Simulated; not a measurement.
The Im ε against photon energy computed for NaI, space group Fm-3m.

Method: DFT, PBE, plane-wave PAW, default files, scalar-relativistic, independent-particle optical response without local fields. Settings: response mesh 10×10×10, line width 0.2 eV, cutoff 420 eV, fixed occupations. Excitons and phonon-assisted transitions are missing, and so are local fields; PBE gaps are as a rule too small, which pulls the onset down and ε∞ up.

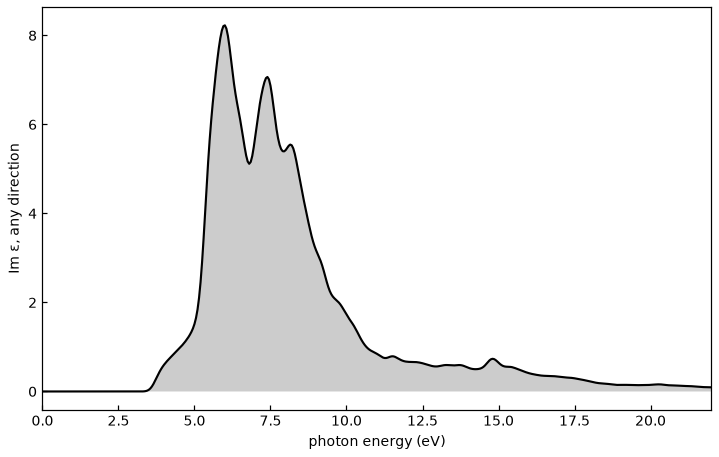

Im ε, any direction against photon energy.

Question: What are the main numbers here, and why do they look so?

Light drives vertical transitions, so the absorption sets in only above the least direct gap, 3.64 eV, apart from the broadening. Distinct peaks of the Im ε, any direction stand at 6.00 and 7.40 eV; the one at 6 eV is strongest. It passes 3 % of its top at 3.75 eV.

Measured cost: 8.2 s on 4 threads of Arm Neoverse V1, shared host (SCF and optical response, PBE, NaI, 2 atoms, k-mesh 6×6×6, cutoff 420 eV, dense mesh 10×10×10).

[Hosts, paths, dates, database ids (printed as entryN), source tags and the programs' standing remarks are cut or masked in the printed files.]
